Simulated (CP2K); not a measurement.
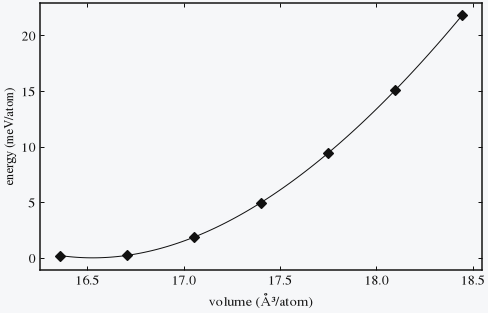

Plotted: energy against volume for BaH₂, space group P6_3/mmc (No. 194).

Starting cell:
```
Ba H
1.0
     4.46203    0.00000    0.00000
    -2.23101    3.86423    0.00000
     0.00000    0.00000    6.05529
Ba H
2 4
Direct
  0.33333 0.66667 0.25000
  0.66667 0.33333 0.75000
  0.00000 0.00000 0.00000
  0.00000 0.00000 0.50000
  0.66667 0.33333 0.25000
  0.33333 0.66667 0.75000
```

Calculation (CP2K 2026.2): DFT in Gaussian orbitals with a plane-wave density, no spin polarisation; energies at scaled volumes of the given cell, shape and fractions fixed, counted from the fit's minimum, third-order Birch-Murnaghan fit. Level: PBEsol.

k mesh 7×7×5; occupations Fermi–Dirac; smearing width 0.05 eV; potentials GTH PBE with UZH TZVP basis; density cutoff 7483 eV; program settings ngrids 5, basis sets Ba TZVP-MOLOPT-PBE-GTH-q10, basis sets H TZVP-MOLOPT-PBE-GTH-q1, cutoff ry 550 Ry, rel cutoff ry 60 Ry.

From this curve and the settings, what does the calculation give for the pressure at the same points?

The pressure falls from 0.40 GPa at volume 16.36 Å³/atom to −3.34 GPa at 18.45 Å³/atom, and changes sign near 16.53 Å³/atom.

```csv
volume (Å³/atom),pressure (GPa)
16.36,0.40
16.71,-0.39
17.05,-1.11
17.40,-1.75
17.75,-2.34
18.10,-2.86
18.45,-3.34
```

Caveats: shape and atomic fractions are frozen while scaling, which makes layered, chain and framework solids too stiff.

The PBEsol equation of state behind this (6 atoms in its input) took 3.1 min of wall time on 4 threads of Arm Neoverse V2. The host was shared with other jobs, which can slow a run.
